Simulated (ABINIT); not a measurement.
## A GW run on Cs2SnBr6 (Fm-3m) in ABINIT, with inputs changed

What do changed inputs do to GW on Cs2SnBr6 (Fm-3m)?

Calculated with ABINIT 10.8.3; LDA and many-body steps on it, plane waves.

**1. Set-up**

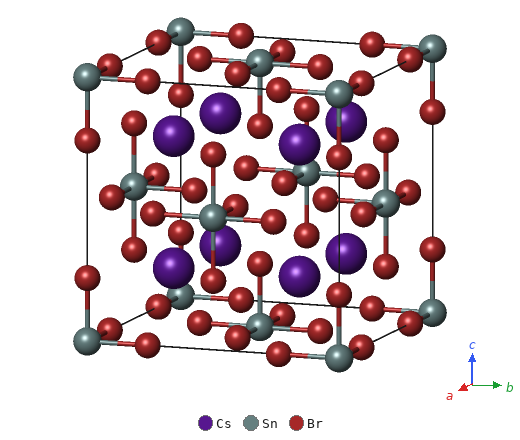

Start, viewed slightly off an axis; caesium purple, tin teal, bromine red. This picture shows the conventional cell, with its axes. Some periodic images of atoms are drawn too.

The cell and positions are those that the Materials Project relaxed with its own functionals (PBE, PBE+U or r2SCAN), kept fixed. Spin-orbit coupling is left out unless a step names it.

**2. Screening, 2×2×2 mesh, 287 bands, screening to 122.5 eV**

This step: ABINIT 10.8.3; RPA screening on LDA, plane waves, norm-conserving pseudopotentials.

The RPA dielectric matrix is built and inverted for each q.

Input file run.abi:

```
acell 3*1.0 Angstrom
rprim 
  0.000000000000 5.493141607300 5.493141607300
  5.493141607300 0.000000000000 5.493141607300
  5.493141607300 5.493141607300 0.000000000000
ntypat 3
znucl 55 50 35
natom 9
typat 1 1 2 3 3 3 3 3 3
xred 
  0.750000000000 0.750000000000 0.750000000000
  0.250000000000 0.250000000000 0.250000000000
  0.000000000000 0.000000000000 0.000000000000
  0.239351610000 0.239351610000 0.760648390000
  0.760648390000 0.760648390000 0.239351610000
  0.760648390000 0.239351610000 0.239351610000
  0.239351610000 0.760648390000 0.239351610000
  0.239351610000 0.760648390000 0.760648390000
  0.760648390000 0.239351610000 0.760648390000
pp_dirpath "pseudos"
pseudos "Cs.upf, Sn.upf, Br.upf"
ecut 32
ngkpt 2 2 2
nshiftk 1
shiftk 0 0 0
kptopt 1
chksymbreak 0
istwfk *1
occopt 1
irdwfk 1
optdriver 3
nband 287
ecuteps 4.5
inclvkb 2
awtr 1
symchi 1
indata_prefix "in"
outdata_prefix "out"
tmpdata_prefix "tmp"
```

The run is started by

```console
$ OMP_NUM_THREADS=1 mpirun -n 8 abinit run.abi > log
```

Log:

```text
.Version 10.8.3 of ABINIT. v10.8.2 released Aug 2026.

 Symmetries : space group Fm -3 m (#225); Bravais cF (face-center cubic)
[... echo of the input left out ...]
== DATASET  1 ==================================================================
-   mpi_nproc: 8, omp_nthreads: 1 (-1 if OMP is not activated)

--- !DatasetInfo
iteration_state: {dtset: 1, }
dimensions: {natom: 9, nkpt: 3, mband: 287, nsppol: 1, nspinor: 1, nspden: 1, mpw: 19342, }
cutoff_energies: {ecut:  32.0, pawecutdg:  -1.0, }
electrons: {nelect:   7.40000000E+01, charge:   0.00000000E+00, occopt:   1.00000000E+00, tsmear:   1.00000000E-02, }

 SCREENING: Calculation of the susceptibility and dielectric matrices

 Based on a program developped by R.W. Godby, V. Olevano, G. Onida, and L. Reining.
 Incorporated in ABINIT by V. Olevano, G.-M. Rignanese, and M. Torrent.
.Using double precision arithmetic ; gwpc =  8

[... cell and pseudopotentials left out ...]
--------------------------------------------------------------------------------

 ==== K-mesh for the wavefunctions ====
 Number of points in the irreducible wedge :     3
[... list of points left out ...]
 Together with 48 symmetry operations and time-reversal symmetry
 yields     8 points in the full Brillouin Zone.

 ==== Q-mesh for the screening function ====
 Number of points in the irreducible wedge :     3
[... list of points left out ...]
 Together with 48 symmetry operations and time-reversal symmetry
 yields     8 points in the full Brillouin Zone.

 setmesh: FFT mesh size selected  =    54x   54x   54
          total number of points  =       157464

 vcoul_init : cutoff-mode = AUXILIARY_FUNCTION
 q-points for optical limit:   1
     1)      0.000010    0.000020    0.000030

- screening: taking advantage of time-reversal symmetry
- Maximum band index for partially occupied states nbvw = 37
- Remaining bands to be divided among processors   nbcw = 250
- Number of bands treated by each node ~31

 Number of electrons calculated from density =   74.0000; Expected =   74.0000
 average of density, n =  0.033078
 r_s =    1.9325
 omega_plasma =   17.5439 [eV]

 calculating chi0 at frequencies [eV] :
  1    0.000000E+00    0.000000E+00
  2    0.000000E+00    1.754393E+01

--------------------------------------------------------------------------------
  q-point number  1        q = ( 0.000000, 0.000000, 0.000000) [r.l.u.]
--------------------------------------------------------------------------------
[... chi0 elements left out ...]
 For q-point:  0.000010 0.000020 0.000030
  dielectric constant =   3.9187
  dielectric constant without local fields =   4.8896

  Average fulfillment of the sum rule on Im[epsilon] for q-point    1 :     76.66  [%]
[... wings left out ...]
  q-point number  2        q = ( 0.500000, 0.000000, 0.000000) [r.l.u.]
--------------------------------------------------------------------------------
[... chi0 elements left out ...]
  Average fulfillment of the sum rule on Im[epsilon] for q-point    2 :     81.66  [%]

 [... 1 further q-points ...]
```

The job ended after 1.7 min (8 MPI ranks of AMD EPYC 9R45, shared host; peak memory 8.5 GiB).

Numbers from this step:

| Item | Value |
| --- | --- |
| ε∞ with local fields, on this mesh, along the program's q direction | 3.919 |
| the same without local fields | 4.890 |
| plasma frequency | 17.54 eV |
| plane waves in the screening matrix | 965 |

Local fields lower ε∞ by 20 %. On a Γ-centred mesh this coarse the value itself is usually too large, while a short band sum pulls it down.

**3. Base**

The self-energy is evaluated for the states that the input lists, and the levels follow from it, in one-shot runs by the linearised quasiparticle equation.

This step: G0W0 on LDA, plane waves, norm-conserving pseudopotentials.

Edit run.abi of step 2 so:

```diff
@@ -30,8 +30,15 @@
 irdwfk 1
-optdriver 3
+optdriver 4
 nband 287
+gwcalctyp 0
+ecutsigx 32
+symsigma 1
+nkptgw 1
+kptgw 
+  0.0000000000 0.0000000000 0.0000000000
+bdgw 
+  35 39
 ecuteps 4.5
-inclvkb 2
-awtr 1
-symchi 1
+irdscr 1
+ppmodel 1
 indata_prefix "in"
```

Log:

```text
.Version 10.8.3 of ABINIT. v10.8.2 released Aug 2026.

 Symmetries : space group Fm -3 m (#225); Bravais cF (face-center cubic)
[... echo of the input left out ...]
== DATASET  1 ==================================================================
-   mpi_nproc: 8, omp_nthreads: 1 (-1 if OMP is not activated)

--- !DatasetInfo
iteration_state: {dtset: 1, }
dimensions: {natom: 9, nkpt: 3, mband: 287, nsppol: 1, nspinor: 1, nspden: 1, mpw: 19342, }
cutoff_energies: {ecut:  32.0, pawecutdg:  -1.0, }
electrons: {nelect:   7.40000000E+01, charge:   0.00000000E+00, occopt:   1.00000000E+00, tsmear:   1.00000000E-02, }

 SIGMA: Calculation of the GW corrections

 Based on a program developped by R.W. Godby, V. Olevano, G. Onida, and L. Reining.
 Incorporated in ABINIT by V. Olevano, G.-M. Rignanese, and M. Torrent.
.Using double precision arithmetic ; gwpc =  8

[... cell and pseudopotentials left out ...]
--------------------------------------------------------------------------------

 ==== K-mesh for the wavefunctions ====
 Number of points in the irreducible wedge :     3
[... list of points left out ...]
 Together with 48 symmetry operations and time-reversal symmetry
 yields     8 points in the full Brillouin Zone.

 ==== Q-mesh for screening function ====
 Number of points in the irreducible wedge :     3
[... list of points left out ...]
 Together with 48 symmetry operations and time-reversal symmetry
 yields     8 points in the full Brillouin Zone.

 vcoul_init : cutoff-mode = AUXILIARY_FUNCTION
 q-points for optical limit:   1
     1)      0.000010    0.000020    0.000030
 setmesh: FFT mesh size selected  =    75x   75x   75
          total number of points  =       421875

 Number of electrons calculated from density =   74.0000; Expected =   74.0000
 average of density, n =  0.033078
 r_s =    1.9325
 omega_plasma =   17.5439 [eV]

 === KS Band Gaps ===
  >>>> For spin  1
   Minimum direct gap =   1.2229 [eV], located at k-point      :   0.0000  0.0000  0.0000
   Fundamental gap    =   1.2229 [eV], Top of valence bands at :   0.0000  0.0000  0.0000
                                       Bottom of conduction at :   0.0000  0.0000  0.0000
 SIGMA fundamental parameters:
 PLASMON POLE MODEL  1
 number of plane-waves for SigmaX                19339
 number of plane-waves for SigmaC and W            965
 number of plane-waves for wavefunctions         19339
 number of bands                                   287
 number of independent spin polarizations            1
 number of spinorial components                      1
 number of k-points in IBZ                           3
 number of q-points in IBZ                           3
 number of symmetry operations                      48
 number of k-points in BZ                            8
 number of q-points in BZ                            8
 number of frequencies for dSigma/dE                 9
 frequency step for dSigma/dE [eV]                0.25
 number of omega for Sigma on real axis              0
 max omega for Sigma on real axis  [eV]           0.00
 zcut for avoiding poles [eV]                     0.10

 EPSILON^-1 parameters (SCR file):
 dimension of the eps^-1 matrix on file            965
 dimension of the eps^-1 matrix used               965
 number of plane-waves for wavefunctions         19339
 number of bands                                   287
 number of q-points in IBZ                           3
 number of frequencies                               2
 number of real frequencies                          1
 number of imag frequencies                          1

 matrix elements of self-energy operator (all in [eV])

 Perturbative Calculation

--- !SelfEnergy_ee
iteration_state: {dtset: 1, }
kpoint     : [   0.000,    0.000,    0.000, ]
spin       : 1
KS_gap     :    1.223
QP_gap     :    3.112
Delta_QP_KS:    1.890
data: !SigmaeeData |
     Band     E0 <VxcDFT>   SigX SigC(E0)      Z dSigC/dE  Sig(E)    E-E0       E
       35   0.605 -12.957 -16.421   2.481   0.800  -0.251 -13.743  -0.786  -0.182
       36   0.605 -12.957 -16.421   2.481   0.800  -0.251 -13.743  -0.786  -0.182
       37   0.605 -12.957 -16.421   2.481   0.800  -0.251 -13.743  -0.786  -0.182
       38   1.827 -11.829  -8.579  -1.897   0.816  -0.226 -10.726   1.103   2.931
       39   5.288  -7.462  -3.155  -3.044   0.851  -0.175  -6.387   1.075   6.362

== END DATASET(S) ==============================================================
================================================================================

 -outvars: echo values of variables after computation  --------
           etotal      0.0000000000E+00
            nband         287
             nkpt           3
          spgroup         225
 [... the other variables as echoed above ...]

 Calculation completed.
```

Wall time 21 s (8 MPI ranks); peak memory 5.9 GiB.

This step gave:

```
G0W0 gap on the points computed              : 3.113 eV
starting gap on the mesh                     : 1.223 eV
k of the valence top                         : 0, 0, 0
k of the conduction bottom                   : 0, 0, 0
Z at the valence top                         : 0.8
Z at the conduction bottom                   : 0.816
least direct G0W0 gap on the computed points : 3.113 eV
```

The gap on the mesh goes from 1.22 eV to 3.11 eV, a correction of +1.89 eV.

**4. Coulomb singularity**

Edit run.abi of step 3 so:

```diff
@@ -43,2 +43,3 @@
 ppmodel 1
+gw_icutcoul 3
 indata_prefix "in"
```

Log:

```text
.Version 10.8.3 of ABINIT. v10.8.2 released Aug 2026.

 Symmetries : space group Fm -3 m (#225); Bravais cF (face-center cubic)
[... echo of the input left out ...]
== DATASET  1 ==================================================================
-   mpi_nproc: 8, omp_nthreads: 1 (-1 if OMP is not activated)

--- !DatasetInfo
iteration_state: {dtset: 1, }
dimensions: {natom: 9, nkpt: 3, mband: 287, nsppol: 1, nspinor: 1, nspden: 1, mpw: 19342, }
cutoff_energies: {ecut:  32.0, pawecutdg:  -1.0, }
electrons: {nelect:   7.40000000E+01, charge:   0.00000000E+00, occopt:   1.00000000E+00, tsmear:   1.00000000E-02, }

 SIGMA: Calculation of the GW corrections

 Based on a program developped by R.W. Godby, V. Olevano, G. Onida, and L. Reining.
 Incorporated in ABINIT by V. Olevano, G.-M. Rignanese, and M. Torrent.
.Using double precision arithmetic ; gwpc =  8

[... cell and pseudopotentials left out ...]
--------------------------------------------------------------------------------

 ==== K-mesh for the wavefunctions ====
 Number of points in the irreducible wedge :     3
[... list of points left out ...]
 Together with 48 symmetry operations and time-reversal symmetry
 yields     8 points in the full Brillouin Zone.

 ==== Q-mesh for screening function ====
 Number of points in the irreducible wedge :     3
[... list of points left out ...]
 Together with 48 symmetry operations and time-reversal symmetry
 yields     8 points in the full Brillouin Zone.

 vcoul_init : cutoff-mode = CRYSTAL
 q-points for optical limit:   1
     1)      0.000010    0.000020    0.000030
 setmesh: FFT mesh size selected  =    75x   75x   75
          total number of points  =       421875

 Number of electrons calculated from density =   74.0000; Expected =   74.0000
[...]
number of q-points in IBZ                           3
 number of symmetry operations                      48
 number of k-points in BZ                            8
 number of q-points in BZ                            8
 number of frequencies for dSigma/dE                 9
 frequency step for dSigma/dE [eV]                0.25
 number of omega for Sigma on real axis              0
 max omega for Sigma on real axis  [eV]           0.00
 zcut for avoiding poles [eV]                     0.10

 EPSILON^-1 parameters (SCR file):
 dimension of the eps^-1 matrix on file            965
 dimension of the eps^-1 matrix used               965
 number of plane-waves for wavefunctions         19339
 number of bands                                   287
 number of q-points in IBZ                           3
 number of frequencies                               2
 number of real frequencies                          1
 number of imag frequencies                          1

 matrix elements of self-energy operator (all in [eV])

 Perturbative Calculation

--- !SelfEnergy_ee
iteration_state: {dtset: 1, }
kpoint     : [   0.000,    0.000,    0.000, ]
spin       : 1
KS_gap     :    1.223
QP_gap     :    3.103
Delta_QP_KS:    1.881
data: !SigmaeeData |
     Band     E0 <VxcDFT>   SigX SigC(E0)      Z dSigC/dE  Sig(E)    E-E0       E
       35   0.605 -12.957 -16.365   2.460   0.800  -0.249 -13.716  -0.759  -0.155
       36   0.605 -12.957 -16.365   2.460   0.800  -0.249 -13.716  -0.759  -0.155
       37   0.605 -12.957 -16.365   2.460   0.800  -0.249 -13.716  -0.759  -0.155
       38   1.827 -11.829  -8.579  -1.876   0.816  -0.225 -10.708   1.121   2.949
       39   5.288  -7.462  -3.155  -3.023   0.852  -0.174  -6.369   1.093   6.381

== END DATASET(S) ==============================================================
================================================================================

 -outvars: echo values of variables after computation  --------
           etotal      0.0000000000E+00
            nband         287
             nkpt           3
          spgroup         225
 [... the other variables as echoed above ...]

 Calculation completed.
```

Elapsed: 21 s, on 8 MPI ranks; peak memory 5.5 GiB.

This step gave:

| Item | Value |
| --- | --- |
| G0W0 gap on the points computed | 3.104 eV |
| starting gap on the mesh | 1.223 eV |
| k of the valence top | 0, 0, 0 |
| k of the conduction bottom | 0, 0, 0 |
| Z at the valence top | 0.8 |
| Z at the conduction bottom | 0.816 |
| least direct G0W0 gap on the computed points | 3.104 eV |

Against G0W0 in ABINIT (2×2×2 mesh, 287 bands, screening to 122.5 eV, Godby-Needs plasmon pole), the gap moves by −0.009 eV.

**5. Side by side**

Times are wall times on 8 MPI ranks of AMD EPYC 9R45, shared host, good to a factor of about two. A run's time includes the screening step that it read.

```csv
run,mesh,bands,screening cutoff (eV),DFT gap (eV),gap on the mesh (eV),direct (eV),ε∞ used,time
base,2×2×2,287,122.5,1.223,3.113,3.113,3.92,2.1 min
Coulomb singularity,2×2×2,287,122.5,1.223,3.104,3.104,3.92,2.1 min
```

**6. What came out**

| Quantity | Value |
| --- | --- |
| base | 3.113 eV |
| Coulomb singularity | 3.104 eV |
| known limits | not at the basis limit; exchange with frozen shells missing; no spin-orbit coupling; coarse k mesh |

In words: Coulomb singularity: −0.009 eV against base (keys changed: gw_icutcoul). Bands and cutoff are finite, so the gap is not at the basis limit. The miss can reach some tenths of an eV and take either sign; the mesh is an error of its own. In the G0W0 runs levels were corrected at 1 k point alone, so a gap called «on the mesh» is the least over those, and an edge elsewhere would be missed. The 2×2×2 mesh is coarse for this cell, which bears on the long-range parts of exchange and screening. The norm-conserving file of at least one element keeps a d shell over frozen s and p shells of the same row. Exchange with those shells is missing from the self-energy, an error of 0.3 to 0.9 eV in cases checked, whose sign depends on which edge lies on those atoms. The many-body steps are scalar-relativistic: spin-orbit coupling is not in them.

[Paths, hosts, dates, memory and timing lines, banners, echoed tables and standing remarks are left out of the program output.]

[Logs are printed without paths, hosts, clocks, repeated set-up lines and the standing remarks that a program may print on its own settings, such as how far it seeks lower states.]

[Runs of the session that timed out or met a known fault of the program may be left out.]

[Hosts, paths, dates, database ids (printed as entryN), source tags and the programs' standing remarks are cut or masked in the printed files.]

[G0W0 gaps are taken among the corrected bands and points alone; a level outside them can change the order at an edge.]

[Where the unnamed code stands beside ABINIT at settings called matched, ABINIT's density can come from a denser mesh and the files from another edition; pairs whose starting gaps differed by over 0.03 eV were left out, so agreement reads better than it is.]
